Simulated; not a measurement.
# CaF₂: Seebeck coefficient of holes and electrons

Fluorite (CaF₂) in the cubic space group Fm3̄m, with a = 5.462 Å. The bands were computed in Quantum ESPRESSO with PBE on 16 × 16 × 16 k-points. The Boltzmann equation is solved for rigid bands with a constant relaxation time τ.

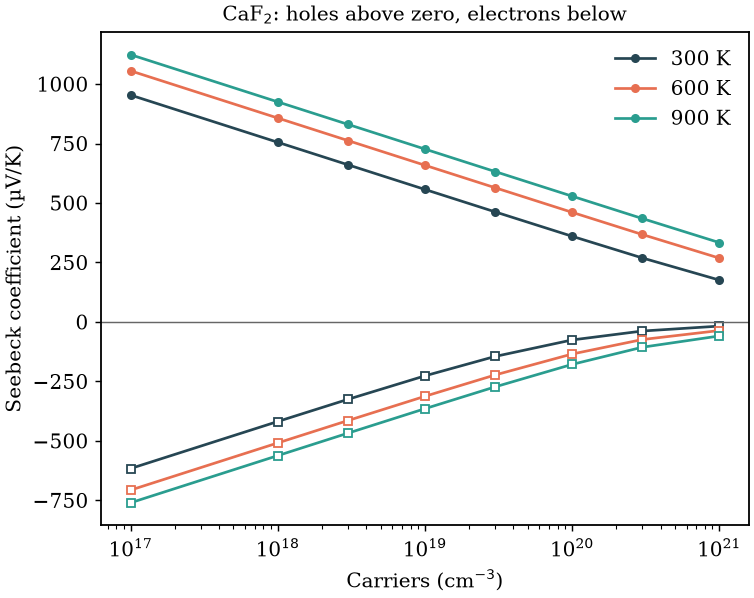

## Questions

1. Which carriers give the larger |S| at 300 K and 10²⁰ cm⁻³?
2. What is S of holes at 10¹⁹ cm⁻³ and 300 K?
3. What does heating to 900 K do to it?
4. Why does |S| fall with doping?

## Answers

1. Holes: 360 µV/K against 76 µV/K.
2. About 557 µV/K.
3. |S| rises to 727 µV/K.
4. More carriers bring the Fermi level closer to the band of the holes or into it, so that each carries less energy relative to the Fermi level.

A crystal with so wide a gap can hardly be doped like this; the curves show what its bands alone would give.

Measured cost of this study's runs, whether or not they are used above (Quantum ESPRESSO's pw.x, PBE, CaF2, 3 atoms, cutoff 84 Ry), all on 8 MPI ranks of Intel Xeon 6975P-C (Granite Rapids), shared host:

| run | k-mesh | dense mesh | wall time |
| --- | --- | --- | --- |
| SCF | 8×8×8 | – | 3.9 s |
| states at fixed density | 16×16×16 | 16×16×16 | 8.7 s |
| bands at fixed density | – | – | 9.4 s |

Each time is that of one step. Some steps read the files of earlier runs, which need not all be listed here.

[This study's Quantum ESPRESSO runs used version 7.5.]
